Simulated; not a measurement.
**Single-point calculation of Ga4Sb5**

Ga4Sb5 (slab, 9 atoms in the cell), computed with DFT, PBEsol, plane waves, PAW, no spin polarisation.

The structure derives from an entry of the Crystallography Open Database.

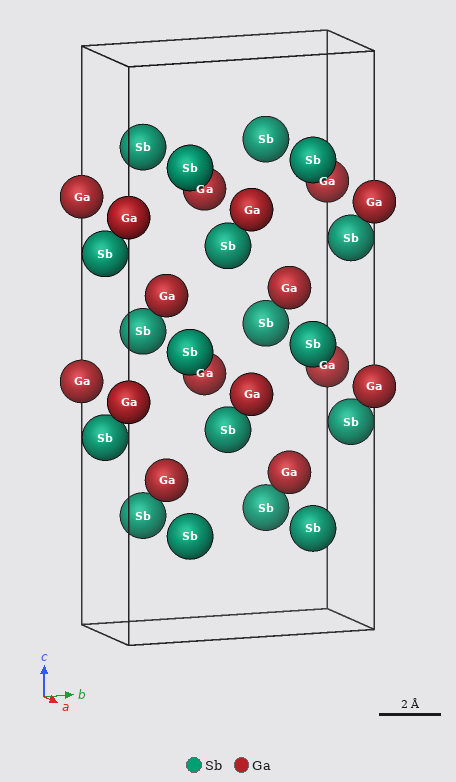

The structure as given in the input (spheres-only view of the 1 × 2 repeat of the cell, with the vacuum cut short, seen slightly off an axis).

Input file:
```yaml
crystal:
  lattice:
    - [4.3212908981, 0.0, 0.0]
    - [0.0, 4.3212908981, 0.0]
    - [0.0, 0.0, 27.2224563901]
  atoms:
    - { symbol: Sb, position: [0.0, 0.5, 0.2745247231] }
    - { symbol: Ga, position: [0.5, 0.5, 0.3304359413] }
    - { symbol: Sb, position: [0.5, 0.0, 0.3875508863] }
    - { symbol: Ga, position: [0.0, 0.0, 0.4435182028] }
    - { symbol: Sb, position: [0.0, 0.5, 0.5000000027] }
    - { symbol: Ga, position: [0.5, 0.5, 0.5564817325] }
    - { symbol: Sb, position: [0.5, 0.0, 0.612449141] }
    - { symbol: Ga, position: [0.0, 0.0, 0.6695640029] }
    - { symbol: Sb, position: [0.0, 0.5, 0.7254753673] }
basis:
  ecutwfc: 420
kpoints:
  mp_grid: { grid: [8, 8, 1] }
hamiltonian:
  xc: pbesol
scf:
  occupations: { method: gaussian, width: 0.1 }
  n_extra_bands: 16
output:
  forces: true
  eigenvalues: true
efield:
  axis: 3
  dipole_correction: true
  ramp_width: 0.04
```

Hardware: 1 thread of Arm Neoverse V1, 24 GiB of memory available, shared host.

Run as:
```bash
dft run input.yaml --threads 1 --pin off --max-ram 2560MiB --backend cpu --events-out ev --progress --plain --runs-dir out
```

Log:
```
scf.n_extra_bands = 16 over 64 filled bands (N_el = 127.0): the run solves 80 bands
Engine: dft, aarch64-unknown-linux-gnu
Pseudopotentials: kind: paw
Pseudopotential: Sb, paw, valence charge 15, recommended cutoff 420 eV (normal), Sb.paw
Pseudopotential: Ga, paw, valence charge 13, recommended cutoff 420 eV (normal), Ga.paw
Functional definition: PBEsol
  exchange = pbesol_x
  correlation = pbesol_c
Crystal: 9 atoms, lattice volume = 508.340 Å³
Basis set: ecut = 420 eV, 9907 PW (Γ), exchange–correlation on 60×60×384 points (8 copies of the dense FFT grid, shifted against one another)
Bands: 80, of which v1, the nominal top of the filled ones, is band 64 counted from 1 (63 counted from 0)
Symmetry: 4 space group operations
k-points: 25 of 64
Non-local potential: Sb, projectors of the file, l = 0: 2, l = 1: 2, l = 2: 2, l = 3: 2
Non-local potential: Ga, projectors of the file, l = 0: 2, l = 1: 2, l = 2: 3, l = 3: 1
PAW form: soft (Blöchl's): semilocal exchange-correlation on the pseudo side does not see the compensation charge
PAW frozen core: Sb, regenerated for the run's functional, and the local potential with it (the file was generated under x = pbe(κ = 0.804, μ = 0.2195149727645171), c = pbe(β = 0.06672455060314922))
PAW frozen core: Ga, regenerated for the run's functional, and the local potential with it (the file was generated under x = pbe(κ = 0.804, μ = 0.2195149727645171), c = pbe(β = 0.06672455060314922))
PAW one-centre angular grid: Sb, 590 points (default); XC on 64 Gauss nodes
PAW one-centre angular grid: Ga, 590 points (default); XC on 64 Gauss nodes
Initial density: superposition of atomic densities (neutral atoms: chi_scale 0, normalization atom), corrected by the library's trained network
Initial wavefunctions: pseudopotential atomic-orbital guess
Functional: x = pbesol(κ = 0.804, μ = 0.12345679012345678), c = pbesol(β = 0.046)
SCF iter   1: F=—  HF=-47011.731935 eV  |F-HF|=—  |Δ(HF+E_count)|=         —  Δρ=2.95e-3  dr2=1.73e-1  ethr=1.77e-3  p=-0.000 e·Å  D=-5.29e-8 V/Å  ΔV_dip=0.00 eV  dr2_dipole=4.30e-9  V_vac-E_F(+/−)=5.37/5.37 eV  ⟨swp⟩=6.9  Hψ=8026  notcnv=0  defer=39
efield: sawtooth ramp at fractional position 0.9800 (placed from the atoms, in the widest stretch of the axis that holds none; the zero of the levels goes with the place), width 0.0400; the density the first Hamiltonian is built on has a dipole p = -0.000 e·Å; the dipole correction subtracts the counter field D = -5.29e-8 V/Å, which shifts the + side's vacuum level by +0.00 eV against the − side's; the planar-averaged density in the ramp window peaks in size at 1.4e-5 e/Å³
preconditioner: auto → LDOS  [metal: Δε(μ)=0.061 eV  Ē_g=13.483 eV  σ=0.100 eV  W_gap=0.32  n_scr=90 (ndim 8)  ℏωp=14.5 eV  f_vac=0.448  D(μ)=4.12/eV (n_scr^D=10)  β→1.0]
SCF iter   2: F=—  HF=-47011.692191 eV  |F-HF|=—  |Δ(HF+E_count)|=   3.97e-2  Δρ=1.17e-3  dr2=6.99e-3  ethr=1.36e-4  p=0.000 e·Å  D=1.97e-5 V/Å  ΔV_dip=-0.00 eV  dr2_dipole=1.04e-6  V_vac-E_F(+/−)=5.32/5.32 eV  ⟨swp⟩=2.1  Hψ=2952  notcnv=0  defer=232
SCF iter   3: F=—  HF=-47011.692862 eV  |F-HF|=—  |Δ(HF+E_count)|=   6.71e-4  Δρ=4.98e-4  dr2=1.66e-3  ethr=5.50e-6  p=0.000 e·Å  D=3.79e-6 V/Å  ΔV_dip=-0.00 eV  dr2_dipole=2.61e-7  V_vac-E_F(+/−)=5.32/5.32 eV  ⟨swp⟩=2.0  Hψ=3225  notcnv=0  defer=232
SCF iter   4: F=—  HF=-47011.692431 eV  |F-HF|=—  |Δ(HF+E_count)|=   4.31e-4  Δρ=2.21e-4  dr2=3.13e-4  ethr=1.31e-6  p=0.000 e·Å  D=4.96e-6 V/Å  ΔV_dip=-0.00 eV  dr2_dipole=1.28e-8  V_vac-E_F(+/−)=5.32/5.32 eV  ⟨swp⟩=2.0  Hψ=2869  notcnv=0  defer=232
SCF iter   5: F=—  HF=-47011.692293 eV  |F-HF|=—  |Δ(HF+E_count)|=   1.38e-4  Δρ=5.75e-5  dr2=2.04e-5  ethr=2.47e-7  p=0.000 e·Å  D=4.68e-6 V/Å  ΔV_dip=-0.00 eV  dr2_dipole=5.95e-9  V_vac-E_F(+/−)=5.32/5.32 eV  ⟨swp⟩=2.0  Hψ=2721  notcnv=0  defer=232
SCF iter   6: F=—  HF=-47011.692305 eV  |F-HF|=—  |Δ(HF+E_count)|=   1.24e-5  Δρ=2.03e-5  dr2=2.67e-6  ethr=1.60e-8  p=0.000 e·Å  D=3.00e-6 V/Å  ΔV_dip=-0.00 eV  dr2_dipole=2.61e-9  V_vac-E_F(+/−)=5.32/5.32 eV  ⟨swp⟩=2.0  Hψ=3224  notcnv=0  defer=232
SCF iter   7: F=—  HF=-47011.692307 eV  |F-HF|=—  |Δ(HF+E_count)|=   1.19e-6  Δρ=6.72e-6  dr2=3.15e-7  ethr=2.10e-9  p=0.000 e·Å  D=1.46e-6 V/Å  ΔV_dip=-0.00 eV  dr2_dipole=6.70e-10  V_vac-E_F(+/−)=5.32/5.32 eV  ⟨swp⟩=2.0  Hψ=2873  notcnv=0  defer=232
SCF iter   8: F=-47011.692307 eV  HF=-47011.692307 eV  |F-HF|=1.78e-8  |Δ(HF+E_count)|=   6.19e-8  Δρ=1.65e-6  dr2=2.09e-8  ethr=7.87e-11  p=0.000 e·Å  D=6.99e-7 V/Å  ΔV_dip=-0.00 eV  dr2_dipole=2.82e-11  V_vac-E_F(+/−)=5.32/5.32 eV  ⟨swp⟩=14.4  Hψ=10303  notcnv=0
SCF 1 converged in 8 iterations: F = -47011.692307 eV  dr2 = 2.09e-8
  greatest PAW one-centre occupation: 0.996 electrons in one spin orbital (limit 2), on the Sb atom at site 0 (counted from 0), in its partial waves of l = 2
```

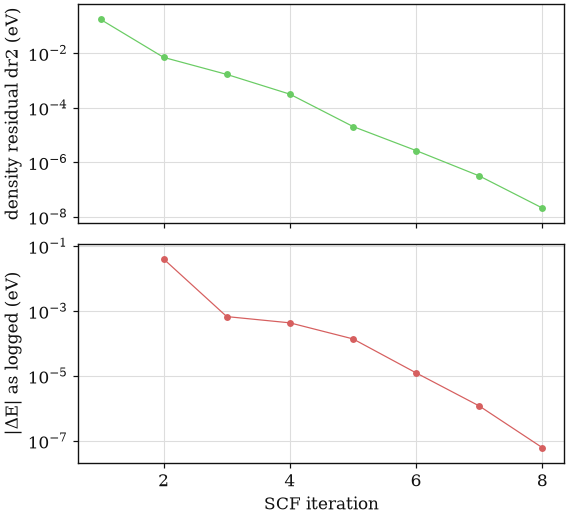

Convergence of the self-consistent field: density residual dr2 and size of the energy change against the SCF iteration. The residual falls at every step.

```
SCF converged after 8 iterations
Free energy (F): -47011.692307 eV
Harris-Foulkes:  -47011.692307 eV  (|F-HF|=1.78e-8)
Internal energy: -47011.665391 eV  (E = F + TS)
E sigma→0 (E₀):  -47011.678849 eV
Entropy (-TS):   -0.026915 eV (-2.991 meV/atom)
Fermi energy:    1.122028 eV
Dipole field:    D = 0.000005 V/Å  (p = 0.000015 e·Å, saw-weighted, corrected)
Work function:   Φ+ = 5.3154 eV   Φ− = 5.3155 eV
Levels:          The Fermi level and band energies are counted from a zero that moves with the ramp; work functions are not
--- Per-component energies (eV) ---
  E_band       = -2008.396252
  E_kinetic    = 1495.948208
  E_local      = -102533.820834  (includes V_loc(G=0)·N_el)
  E_nonlocal   = 3521.268394
  E_hartree    = 50164.742959
  E_xc         = -956.961461
  E_vxc        = -709.337267  (∫ρ·V_xc dr)
  E_paw        = -30293.845765  (= ΣΔE_a)
  E_vpaw       = -4111.931099  (= ΣTr[D̂ρ^β])
  E_aug_tail   = -0.000450  (compensation charges beyond the density's cutoff)
  E_efield     = 0.000000  (sawtooth field / dipole correction)
  E_vefield    = 0.000000  (∫n·V_field dr)
  E_ewald      = 31585.892362
  E_core_change = 5.111196  (= ΣΔE_core)
  E_smearing   = -0.026915  (= −TS)
  E_closure    = 0.000000  (closes the sum)
  Σ components = -47011.692307   (vs F -47011.692307, Δ=0.00e0)
--- Forces (eV/Å), atoms counted from 1 ---
  atom   1  Sb     0.00000000     0.00000000     0.00310725
  atom   2  Ga     0.00000000     0.00000000    -0.00541540
  atom   3  Sb     0.00000000     0.00000000     0.00400850
  atom   4  Ga     0.00000000     0.00000000     0.00112806
  atom   5  Sb     0.00000000     0.00000000    -0.00000270
  atom   6  Ga     0.00000000     0.00000000    -0.00112166
  atom   7  Sb     0.00000000     0.00000000    -0.00401773
  atom   8  Ga     0.00000000     0.00000000     0.00543024
  atom   9  Sb     0.00000000     0.00000000    -0.00311841
  max |Σ_I F_I| component: 1.84e-6 eV/Å
--- Band table (eV; the first three rows and the last of 25) ---
  k-point 0: bands = ["-27.3133", "-27.3108", "-27.3108", "-27.2948", "-27.2891", "-27.2484", "-27.2484", "-27.2403", "-27.2403", "-27.2284", "-27.2284", "-27.2151", "-27.2151", "-27.2040", "-27.2040", "-27.1037", "-27.1037", "-27.0711", "-27.0710", "-27.0327", "-27.0327", "-26.9530", "-26.9530", "-26.9358", "-26.9358", "-13.5554", "-13.5328", "-13.5156", "-13.5156", "-13.5021", "-13.5020", "-13.4811", "-13.4753", "-13.4668", "-13.4655", "-13.1879", "-13.1878", "-13.1774", "-13.1773", "-13.1408", "-13.1408", "-13.1231", "-13.1230", "-13.1027", "-13.1026", "-9.8421", "-9.3075", "-8.6235", "-7.7340", "-7.3401", "-4.5184", "-3.0927", "-1.5579", "-0.8784", "-0.8784", "-0.3068", "-0.3068", "0.0051", "0.4092", "0.4092", "1.1763", "1.1763", "1.4895", "2.3604", "2.3604", "2.4782", "2.5767", "2.7461", "3.0304", "3.2303", "3.8564", "4.0989", "4.1430", "5.0489", "5.0489", "6.0026", "6.1640", "6.4520", "6.4520", "6.6173"]
  k-point 1: bands = ["-27.3128", "-27.3110", "-27.3107", "-27.2946", "-27.2892", "-27.2487", "-27.2484", "-27.2402", "-27.2396", "-27.2286", "-27.2284", "-27.2150", "-27.2144", "-27.2042", "-27.2042", "-27.1034", "-27.1032", "-27.0712", "-27.0712", "-27.0328", "-27.0327", "-26.9532", "-26.9530", "-26.9358", "-26.9353", "-13.5544", "-13.5316", "-13.5178", "-13.5151", "-13.5039", "-13.5024", "-13.4799", "-13.4749", "-13.4673", "-13.4661", "-13.1906", "-13.1864", "-13.1772", "-13.1747", "-13.1450", "-13.1406", "-13.1230", "-13.1201", "-13.1033", "-13.1033", "-9.7375", "-9.2118", "-8.5451", "-7.6814", "-7.3195", "-4.5502", "-3.2674", "-1.9682", "-1.3045", "-0.7954", "-0.7851", "-0.5843", "-0.2289", "0.2542", "0.4576", "1.0332", "1.1628", "1.2572", "1.9426", "2.3861", "2.7620", "2.9988", "3.1329", "3.3232", "3.7662", "4.1796", "4.4279", "4.7326", "5.0696", "5.1725", "5.8683", "6.2508", "6.3234", "6.4986", "6.8910"]
  k-point 2: bands = ["-27.3118", "-27.3112", "-27.3107", "-27.2941", "-27.2896", "-27.2492", "-27.2484", "-27.2400", "-27.2380", "-27.2292", "-27.2284", "-27.2148", "-27.2128", "-27.2045", "-27.2045", "-27.1026", "-27.1020", "-27.0715", "-27.0714", "-27.0331", "-27.0327", "-26.9538", "-26.9530", "-26.9357", "-26.9343", "-13.5525", "-13.5305", "-13.5217", "-13.5137", "-13.5072", "-13.5034", "-13.4774", "-13.4738", "-13.4686", "-13.4675", "-13.1966", "-13.1827", "-13.1767", "-13.1691", "-13.1536", "-13.1402", "-13.1228", "-13.1146", "-13.1050", "-13.1048", "-9.4343", "-8.9422", "-8.3457", "-7.6134", "-7.2569", "-4.6648", "-3.8020", "-2.8835", "-2.0879", "-1.7146", "-0.8982", "-0.5181", "-0.0160", "0.0614", "0.5160", "0.5677", "1.0786", "1.0815", "1.3099", "2.4452", "2.9211", "3.0639", "3.0861", "3.3763", "4.9290", "5.1135", "5.1450", "5.3239", "5.8105", "5.9855", "6.0808", "6.3968", "6.4700", "6.7292", "6.9309"]
  k-point 24: bands = ["-27.3124", "-27.3124", "-27.3057", "-27.2920", "-27.2912", "-27.2499", "-27.2499", "-27.2353", "-27.2352", "-27.2299", "-27.2299", "-27.2098", "-27.2098", "-27.2061", "-27.2061", "-27.0981", "-27.0981", "-27.0729", "-27.0728", "-27.0335", "-27.0335", "-26.9545", "-26.9544", "-26.9326", "-26.9326", "-13.5679", "-13.5374", "-13.5307", "-13.5017", "-13.4937", "-13.4936", "-13.4786", "-13.4785", "-13.4702", "-13.4702", "-13.1993", "-13.1992", "-13.1649", "-13.1649", "-13.1503", "-13.1503", "-13.1129", "-13.1129", "-13.1047", "-13.1047", "-7.5985", "-7.5009", "-7.4778", "-6.7874", "-6.7868", "-5.2680", "-5.2680", "-4.9313", "-4.9313", "-1.6293", "-1.6293", "-1.4382", "-1.4376", "-1.1434", "-1.0801", "-1.0801", "0.2774", "0.3143", "0.3143", "0.3683", "3.1091", "3.1091", "3.1881", "3.5369", "4.4104", "4.5312", "4.5312", "5.2059", "5.9022", "6.8802", "6.8802", "7.1224", "7.6710", "8.3132", "8.3132"]
```

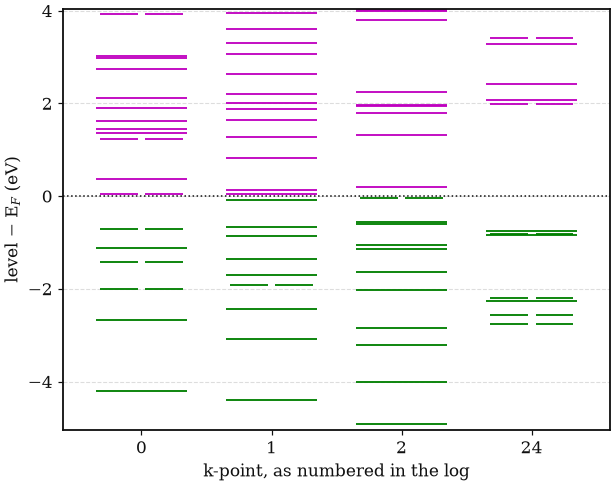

Kohn–Sham levels near the Fermi level (dotted) at the few k-points that the log prints; levels within 0.02 eV of each other stand side by side. The system is metallic on the full mesh.

Summary:

```csv
quantity,value
outcome,converged
electrons treated,127
free energy,−47011.6923 eV
Fermi energy,1.122 eV
gap on the k-point mesh,none (metallic)
largest force (length of the vector),0.005 eV/Å
wall time,94 s
peak memory,1 GiB
```

Settings chosen away from the usual ones: scf.n_extra_bands set to 16.
